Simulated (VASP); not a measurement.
Consider AgI, space group F-43m.

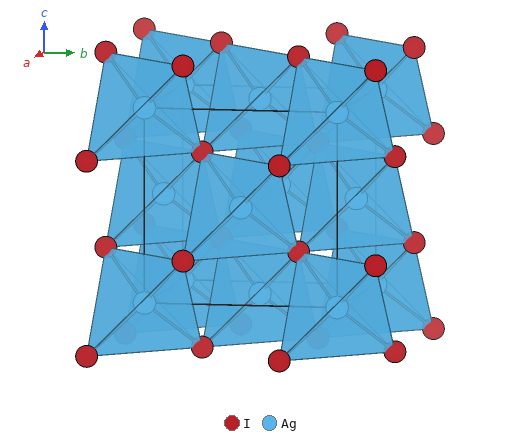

The structure (iodine red, silver blue). Some periodic images of atoms are drawn too.

```
I Ag
1.0
     0.00000    3.23650    3.23650
     3.23650    0.00000    3.23650
     3.23650    3.23650    0.00000
I Ag
1 1
Direct
  0.75000 0.75000 0.75000
  0.00000 0.00000 0.00000
```

Method: PBE; plane waves and PAW (I, Ag) (VASP 6.6.1). Run with PAW datasets (I, Ag), PAW release PBE 64, 9×9×9 k-mesh, ENCUT 400 eV, ISMEAR 0, SIGMA 0.01 eV.

The database entry behind the starting cell differs from later determinations by our own check (about 0.3 % short), so it need not match the best structure at ambient conditions.

**Question.** Give the Born effective charge at this level of theory.

Neutrality makes the Born charges add up to zero. The most electronegative element, I, alone carries negative charge. Mean Born effective charge: I1 -1.22, Ag2 1.22 e.

Born effective charge (e), principal values of the symmetric part by kind of site:

```
atom  atoms with these values    low  middle   high   mean
  I1                        1  -1.22   -1.22  -1.22  -1.22
 Ag2                        1   1.22    1.22   1.22   1.22
```

In full for I1:

```
-1.22  0.00  0.00
 0.00 -1.22  0.00
 0.00  0.00 -1.22
```

The run (VASP, dielectric response, PBE, AgI, 2 atoms, k-mesh 9×9×9, cutoff 400 eV) took 72 s on 4 MPI ranks of Intel Xeon 6975P-C (Granite Rapids), shared host.

[Lines on the potential files, build, host, timing and source positions are cut from VASP's logs without a mark.]

[Logs are printed without paths, hosts, clocks, repeated set-up lines and the standing remarks that a program may print on its own settings, such as how far it seeks lower states.]

[Hosts, paths, dates, database ids (printed as entryN), source tags and the programs' standing remarks are cut or masked in the printed files.]
